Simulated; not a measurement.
# Structure of BrF₅

BrF₅ (space group Cmc2₁, No. 36), with a = 6.500 Å, b = 7.229 Å and c = 7.917 Å. This is the relaxed structure, by r²SCAN.

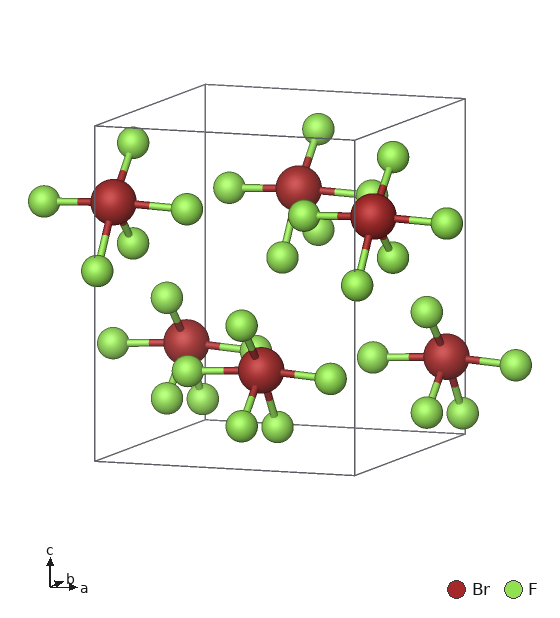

The frame is the conventional cell. Atoms beyond the cell are drawn where they complete the neighbours of those inside.

**By how many F atoms is Br surrounded, and in which shape?** Five F, at the corners of a distorted square pyramid, 1.72–1.83 Å away.

**And seen from F: to which atoms is it bound?** To one Br.

**Which formula do these two numbers give?** Each Br has 5 bonds to F and each F has 1 to Br, so there are 5/1 = 5 F for each Br: BrF₅.

The structure is taken as given: this run doesn't tell whether it is the form that the compound takes at room conditions.

The run (cell relaxation, r2SCAN, BrF5, 12 atoms, k-mesh 6×6×4, cutoff 500 eV) took 5.9 min on 1 thread of Arm Neoverse V2, shared host.
